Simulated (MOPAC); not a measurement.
# C4H4S (SMILES c1ccsc1) at AM1

Aim: the adiabatic ionisation energy of C4H4S at AM1, from 2 runs. 

The results are computed with MOPAC 23.2.5.

2 further runs of the same task are left out: 2 set aside as unsound or not needed.

**Measured values to compare with.**

From NIST CCCBDB, for the gas: dipole moment 0.55 D.

CRC Handbook of Chemistry and Physics quotes, for the gas at 298.15 K: heat of formation 27.5 kcal/mol.

The runs below are set against these values where they give the same quantity.

## 1. The system as given

C4H4S has 9 atoms, charge 0, and is taken as a singlet. SMILES: `c1ccsc1`. All atoms were displaced at random from a relaxed shape. The run starts from this shape.

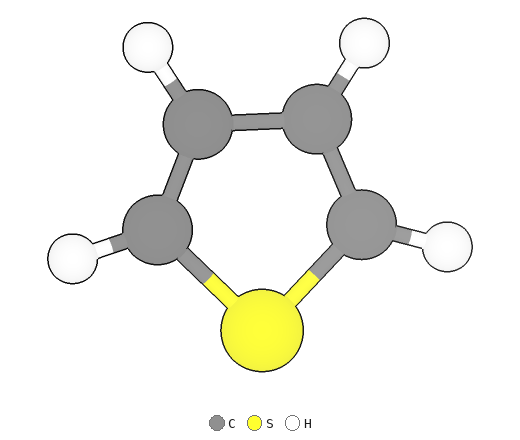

The structure, seen from a chosen angle (carbon grey, sulfur yellow, hydrogen white).

## 2. A structure relaxation at AM1

Contents of calc.mop:

```
EF GNORM=0.02 BONDS GRADIENTS DISP CYCLES=300 AM1 AUX(PRECISION=9) THREADS=1
C4H4S charge 0

C      0.172625 1     0.977917 1     0.027179 1
C      0.969685 1    -0.196086 1     0.108355 1
C      0.207801 1    -1.324963 1     0.039170 1
S     -1.460109 1    -0.991267 1    -0.139513 1
C     -1.123398 1     0.712496 1    -0.115869 1
H      0.619984 1     1.975651 1     0.047347 1
H      2.017766 1    -0.191629 1     0.230593 1
H      0.527151 1    -2.336791 1     0.078097 1
H     -1.940118 1     1.388554 1    -0.212725 1
```

Launch:

```console
mopac calc.mop
```

calc.out:

```text
MOPAC v23.2.5
AM1 CALCULATION RESULTS
[...]
 *  GNORM      - EXIT WHEN GRADIENT NORM DROPS BELOW 0.020
[...]
           Empirical Formula: C4 H4 S  =     9 atoms
      MOLECULAR POINT GROUP   :   C2v
[...]
 CYCLE:     1 TIME:   0.000 TIME LEFT:  2.00D  GRAD.:   114.895 HEAT:  31.86307
[...]
 CYCLE:    21 TIME:   0.000 TIME LEFT:  2.00D  GRAD.:     0.010 HEAT:  27.38733
[...]
     SCF FIELD WAS ACHIEVED
[...]
                              SUM =         27.38733 KCAL/MOL = FINAL HEAT OF FORMATION
          TOTAL ENERGY            =       -760.95222 EV
          ELECTRONIC ENERGY       =      -2548.25846 EV
          CORE-CORE REPULSION     =       1787.30624 EV
          COSMO AREA              =        112.47 SQUARE ANGSTROMS
          COSMO VOLUME            =        101.01 CUBIC ANGSTROMS
          GRADIENT NORM           =          0.00970          =       0.00323 PER ATOM
          IONIZATION POTENTIAL    =          9.217729 EV
          HOMO LUMO ENERGIES (EV) =         -9.218  0.239
          NO. OF FILLED LEVELS    =         13
          MOLECULAR WEIGHT        =         84.1356         POINT GROUP:  C2v
[...]
                             CARTESIAN COORDINATES
   1    C        0.177334660     0.981291174     0.020233521
   2    C        0.968485120    -0.208955856     0.112625461
   3    C        0.188358865    -1.341365671     0.037552076
   4    S       -1.430773648    -0.961605606    -0.137224626
   5    C       -1.161089108     0.688676741    -0.119995653
   6    H        0.603858730     1.985291469     0.058603539
   7    H        2.053803637    -0.196128349     0.228013906
   8    H        0.551092046    -2.366390366     0.083258948
   9    H       -1.964308000     1.417353497    -0.210405526
           Empirical Formula: C4 H4 S  =     9 atoms
      MOLECULAR POINT GROUP   :   C2v
[...]
              NET ATOMIC CHARGES AND DIPOLE CONTRIBUTIONS
  ATOM NO.   TYPE          CHARGE      No. of ELECS.   s-Pop       p-Pop
    1          C          -0.156743        4.1567     1.22346     2.93328
    2          C          -0.156766        4.1568     1.22345     2.93331
    3          C          -0.439137        4.4391     1.25654     3.18259
    4          S           0.548053        5.4519     1.80511     3.64684
    5          C          -0.439118        4.4391     1.25655     3.18257
    6          H           0.152368        0.8476     0.84763
    7          H           0.152355        0.8476     0.84764
    8          H           0.169496        0.8305     0.83050
    9          H           0.169490        0.8305     0.83051
 DIPOLE           X         Y         Z       TOTAL
 POINT-CHG.    -1.783    -1.199    -0.181     2.157
 HYBRID         1.499     1.008     0.152     1.813
 SUM           -0.284    -0.191    -0.029     0.344
[...]
 * JOB ENDED NORMALLY *
[...]
```

Wall time 0.08 s (1 thread of AMD EPYC 7R13 (Zen 3), shared host).

Steps, from the record of the run:

| step | energy from the first frame kept (eV) | largest force (eV/Å) |
| --- | --- | --- |
| 0 | 0.0000 | 3.1497 |
| 1 | -0.1173 | 2.9488 |
| 2 | -0.1787 | 0.7589 |
| 3 | -0.1875 | 0.4620 |
| 4 | -0.1879 | 0.5820 |
| 5 | -0.1905 | 0.4887 |
| 6 | -0.1906 | 0.4369 |
| 7 | -0.1931 | 0.1745 |
| 8 | -0.1934 | 0.1574 |
| 9 | -0.1939 | 0.0334 |
| 10 | -0.1939 | 0.0377 |
| 11 | -0.1940 | 0.0252 |
| 12 | -0.1941 | 0.0122 |
| 13 | -0.1941 | 0.0120 |
| 14 | -0.1941 | 0.0063 |
| 15 | -0.1941 | 0.0039 |
| 16 | -0.1941 | 0.0022 |
| 17 | -0.1941 | 0.0022 |
| 18 | -0.1941 | 0.0010 |
| 19 | -0.1941 | 0.0005 |
| 20 | -0.1941 | 0.0002 |

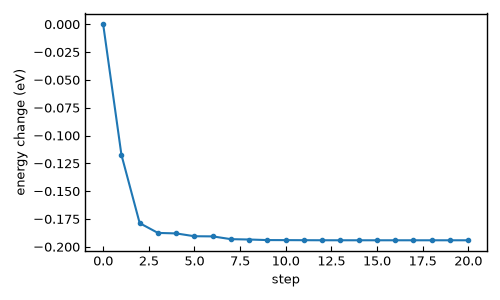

Energy along the run.

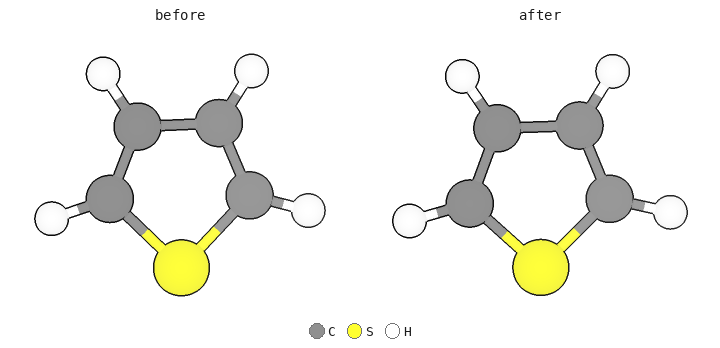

Before and after, at one scale.

After the run. Bond lengths: C1–C2 1.432 Å, C2–C3 1.377 Å, C3–S4 1.672 Å, C1–C5 1.377 Å, S4–C5 1.672 Å, C1–H6 1.092 Å, C2–H7 1.092 Å, C3–H8 1.088 Å, C5–H9 1.088 Å. Some angles: C1–C2–C3 111.5°, C2–C1–C5 111.5°, C2–C3–S4 111.6°, C3–S4–C5 93.8°, C1–C5–S4 111.6°, C1–C2–H7 123.1°, C3–C2–H7 125.4°, C2–C1–H6 123.1°, C5–C1–H6 125.4°, C2–C3–H8 125.7°.

## 3. The doublet cation: a geometry optimisation at AM1

Contents of mol.mop:

```
AM1 DISP DOUBLET GNORM=0.05 CHARGE=1 CYCLES=300 THREADS=1 AUX(PRECISION=6)
optimise of C4H4S

C 0.177335 1 0.981291 1 0.020234 1
C 0.968485 1 -0.208956 1 0.112625 1
C 0.188359 1 -1.341366 1 0.037552 1
S -1.430774 1 -0.961606 1 -0.137225 1
C -1.161089 1 0.688677 1 -0.119996 1
H 0.603859 1 1.985291 1 0.058604 1
H 2.053804 1 -0.196128 1 0.228014 1
H 0.551092 1 -2.366390 1 0.083259 1
H -1.964308 1 1.417353 1 -0.210406 1
```

Launch:

```console
mopac mol.mop
```

mol.out, cut to the lines that bear on the results:

```text
MOPAC v23.2.5
AM1 CALCULATION RESULTS
[...]
 *  GNORM      - EXIT WHEN GRADIENT NORM DROPS BELOW 0.050
[...]
           Empirical Formula: C4 H4 S  =     9 atoms
      MOLECULAR POINT GROUP   :   C2v
[...]
 CYCLE:     1 TIME:   0.000 TIME LEFT:  2.00D  GRAD.:   164.873 HEAT:  236.9406
[...]
 CYCLE:   104 TIME:   0.000 TIME LEFT:  2.00D  GRAD.:     0.071 HEAT:  227.1013
[...]
     SCF FIELD WAS ACHIEVED
[...]
                              SUM =        227.10133 KCAL/MOL = FINAL HEAT OF FORMATION
          TOTAL ENERGY            =       -752.29180 EV
          ELECTRONIC ENERGY       =      -2534.26381 EV
          CORE-CORE REPULSION     =       1781.97201 EV
          COSMO AREA              =        112.00 SQUARE ANGSTROMS
          COSMO VOLUME            =        100.59 CUBIC ANGSTROMS
          GRADIENT NORM           =          0.07095          =       0.02365 PER ATOM
          IONIZATION POTENTIAL    =         15.546508 EV
          ALPHA SOMO LUMO (EV)    =        -15.547 -5.505
          BETA  SOMO LUMO (EV)    =        -15.957 -8.096
          NO. OF ALPHA ELECTRONS  =         13
          NO. OF BETA  ELECTRONS  =         12
          MOLECULAR WEIGHT        =         84.1356         POINT GROUP:  C2v
[...]
                             CARTESIAN COORDINATES
[...]
              NET ATOMIC CHARGES AND DIPOLE CONTRIBUTIONS
  ATOM NO.   TYPE          CHARGE      No. of ELECS.   s-Pop       p-Pop
    1          C           0.014516        3.9855     1.26404     2.72145
    2          C           0.014535        3.9855     1.26405     2.72142
    3          C          -0.572605        4.5726     1.27916     3.29344
    4          S           1.191758        4.8082     1.80438     3.00386
    5          C          -0.572481        4.5725     1.27917     3.29331
    6          H           0.221997        0.7780     0.77800
    7          H           0.221975        0.7780     0.77802
    8          H           0.240165        0.7598     0.75984
    9          H           0.240140        0.7599     0.75986
 DIPOLE           X         Y         Z       TOTAL
 POINT-CHG.    -1.687    -1.136    -0.172     2.041
 HYBRID         1.599     1.076     0.163     1.934
 SUM           -0.088    -0.060    -0.009     0.106
[...]
                    (S**2)  =    0.931517
[...]
 * JOB ENDED NORMALLY *
[...]
```

Wall time 0.36 s (1 thread of AMD EPYC 7R13 (Zen 3), shared host).

Step by step:

| step | energy from the first frame kept (eV) | largest force (eV/Å) |
| --- | --- | --- |
| 0 | 0.0000 | 4.2124 |
| 5 | -0.2857 | 0.2009 |
| 10 | -0.2937 | 0.0856 |
| 15 | -0.2969 | 0.0411 |
| 20 | -0.3000 | 0.0524 |
| 25 | -0.3033 | 0.0524 |
| 30 | -0.3163 | 0.1058 |
| 35 | -0.3272 | 0.2892 |
| 40 | -0.3400 | 0.3001 |
| 45 | -0.3515 | 0.3872 |
| 50 | -0.3565 | 0.0990 |
| 55 | -0.3619 | 0.2166 |
| 60 | -0.3646 | 0.0746 |
| 65 | -0.3677 | 0.1620 |
| 70 | -0.3696 | 0.0768 |
| 75 | -0.3736 | 0.1197 |
| 80 | -0.4063 | 0.5710 |
| 85 | -0.4259 | 0.2475 |
| 90 | -0.4267 | 0.0177 |
| 95 | -0.4267 | 0.0016 |
| 100 | -0.4267 | 0.0016 |
| 103 | -0.4267 | 0.0021 |

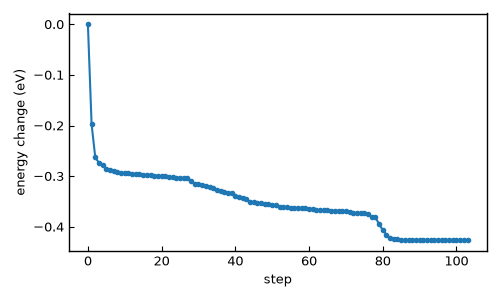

Energy along the run.

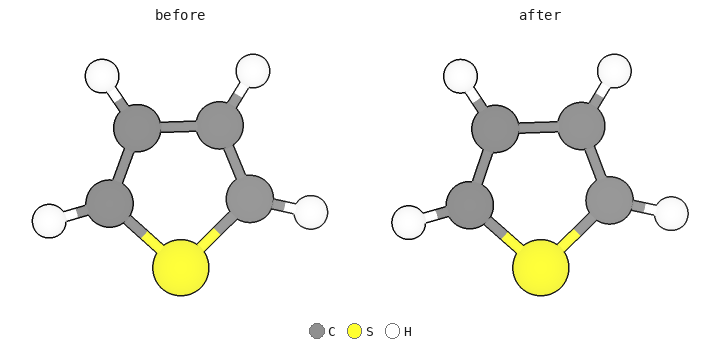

Before and after, at one scale.

After the run. Bond lengths: C1–C2 1.494 Å, C2–C3 1.378 Å, C3–S4 1.651 Å, C1–C5 1.378 Å, S4–C5 1.651 Å, C1–H6 1.098 Å, C2–H7 1.098 Å, C3–H8 1.100 Å, C5–H9 1.100 Å. Some angles: C1–C2–C3 109.9°, C2–C1–C5 109.9°, C2–C3–S4 112.6°, C3–S4–C5 94.9°, C1–C5–S4 112.6°, C1–C2–H7 122.6°, C3–C2–H7 127.5°, C2–C1–H6 122.6°, C5–C1–H6 127.5°, C2–C3–H8 123.8°.

## 4. Outcome

At AM1:

| quantity | value |
| --- | --- |
| run 1, AM1: total energy at the end | -27.96448 Eh |
| run 1, AM1: dipole moment | 0.34 D |
| run 1, AM1: HOMO energy | -9.22 eV |
| run 1, AM1: LUMO energy | 0.24 eV |
| run 1, AM1: HOMO–LUMO gap | 9.46 eV |
| run 1, AM1: heat of formation | 27.4 kcal/mol |
| doublet cation: total energy at the end | -27.64621 Eh |
| doublet cation: HOMO energy (over α and β) | -15.55 eV |
| doublet cation: LUMO energy (over α and β) | -8.10 eV |
| doublet cation: heat of formation | 227.1 kcal/mol |
| doublet cation: ⟨S²⟩ | 0.932 |
| adiabatic ionisation energy (to the doublet cation, no zero-point term) | 8.660 eV |

What this shows: The adiabatic ionisation energy (to the doublet cation, no zero-point term) is 8.66 eV (200 kcal/mol). The optimisation (run 1, AM1) took 20 steps and changed the energy by -0.194 eV. Experiment gives 0.55 D for the dipole moment (NIST CCCBDB), so the computed value is 0.21 D (38 %) too low. The measured heat of formation at 298 K is 27.5 kcal/mol (CRC Handbook of Chemistry and Physics); the method is off by -0.1 kcal/mol. ⟨S²⟩ (doublet cation) is 0.93 where a pure doublet has 0.75: the reference is spin-contaminated. The optimisation (doublet cation) took 103 steps and changed the energy by -0.427 eV.
